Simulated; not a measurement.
# Loss function of K₂S

K₂S in the cubic space group Fm3̄m, a = 7.391 Å. The program computed the response with LDA, for independent particles, on a mesh of 6 × 6 × 6 k-points, with Gaussian lines of 0.17 eV full width, widened afterwards by a Gaussian of 0.60 eV.

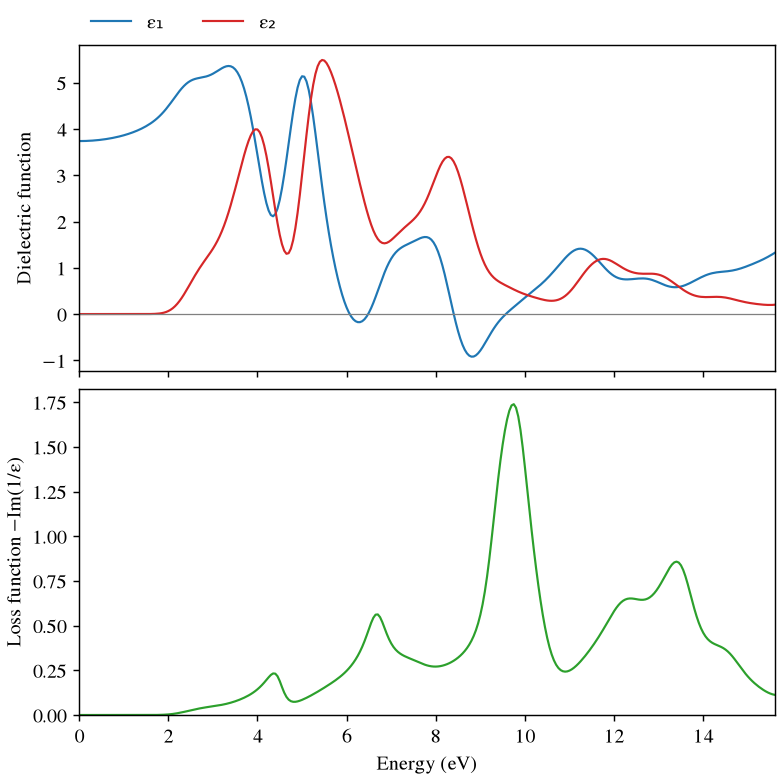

Of all losses up to 19 eV, where the spectrum ends, a fast electron suffers those of about 9.8 eV most readily: there the loss function peaks. At the peak ε₁ is 0.15 and ε₂ 0.53. Smaller peaks lie at 6.7 and 13.4 eV.

All this is for vanishing momentum transfer. Local fields are left out.

Cost of the run (SCF and optical response, LDA, K2S, 3 atoms, k-mesh 5×5×5, cutoff 420 eV, dense mesh 6×6×6): 6.2 s of wall time on 4 threads of Intel Xeon Platinum 8259CL at 2.50GHz (Skylake/Cascade Lake), shared host.
